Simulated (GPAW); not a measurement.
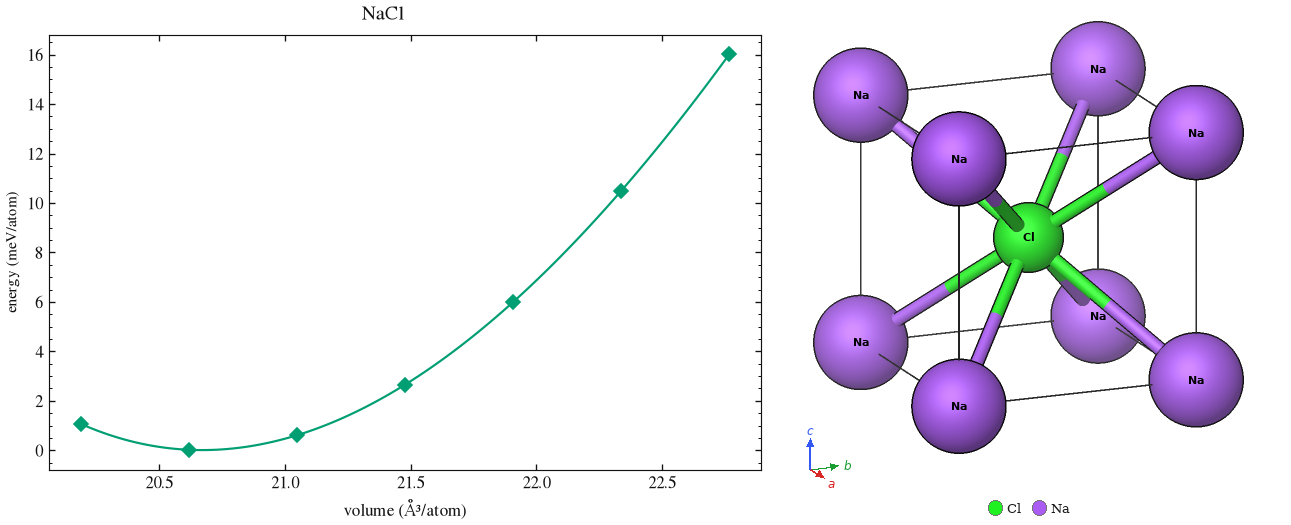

The plot gives the computed energy against volume for NaCl, space group Pm-3m (No. 221). The conventional cell is drawn beside the plot.

The given structure:
```
CELL_PARAMETERS angstrom
3.50219 0.00000 0.00000
0.00000 3.50219 0.00000
0.00000 0.00000 3.50219
ATOMIC_POSITIONS crystal
Cl 0.50000 0.50000 0.50000
Na 0.00000 0.00000 0.00000
```

Method: PAW DFT in plane waves, on a grid or in atomic orbitals, no spin polarisation; energies at scaled volumes of the given cell, shape and fractions fixed, counted from the fit's minimum, third-order Birch-Murnaghan fit (GPAW 26.7.0). Level: MS2.

k mesh 6×6×6; occupations Fermi–Dirac; smearing width 0.05 eV; potentials GPAW PAW data sets (gpaw data 1.2.1); wave cutoff 800 eV; program settings basis pw.

From this curve and the settings, what does the calculation give for the pressure at the same points?

The pressure falls from 0.70 GPa at volume 20.19 Å³/atom to −2.27 GPa at 22.77 Å³/atom, and changes sign near 20.66 Å³/atom.

```tsv
volume (Å³/atom)	pressure (GPa)
20.19	0.70
20.62	0.05
21.05	-0.54
21.48	-1.05
21.91	-1.51
22.34	-1.91
22.77	-2.27
```

Keep in mind: the fit and the printed pressures don't fully agree, or the minimum lies near the end of the range.

Time and hardware: the MS2 equation of state behind this (2 atoms in its input) took 2 min of wall time on one thread of Intel Xeon 6975P-C (Granite Rapids). The host was shared with other jobs.
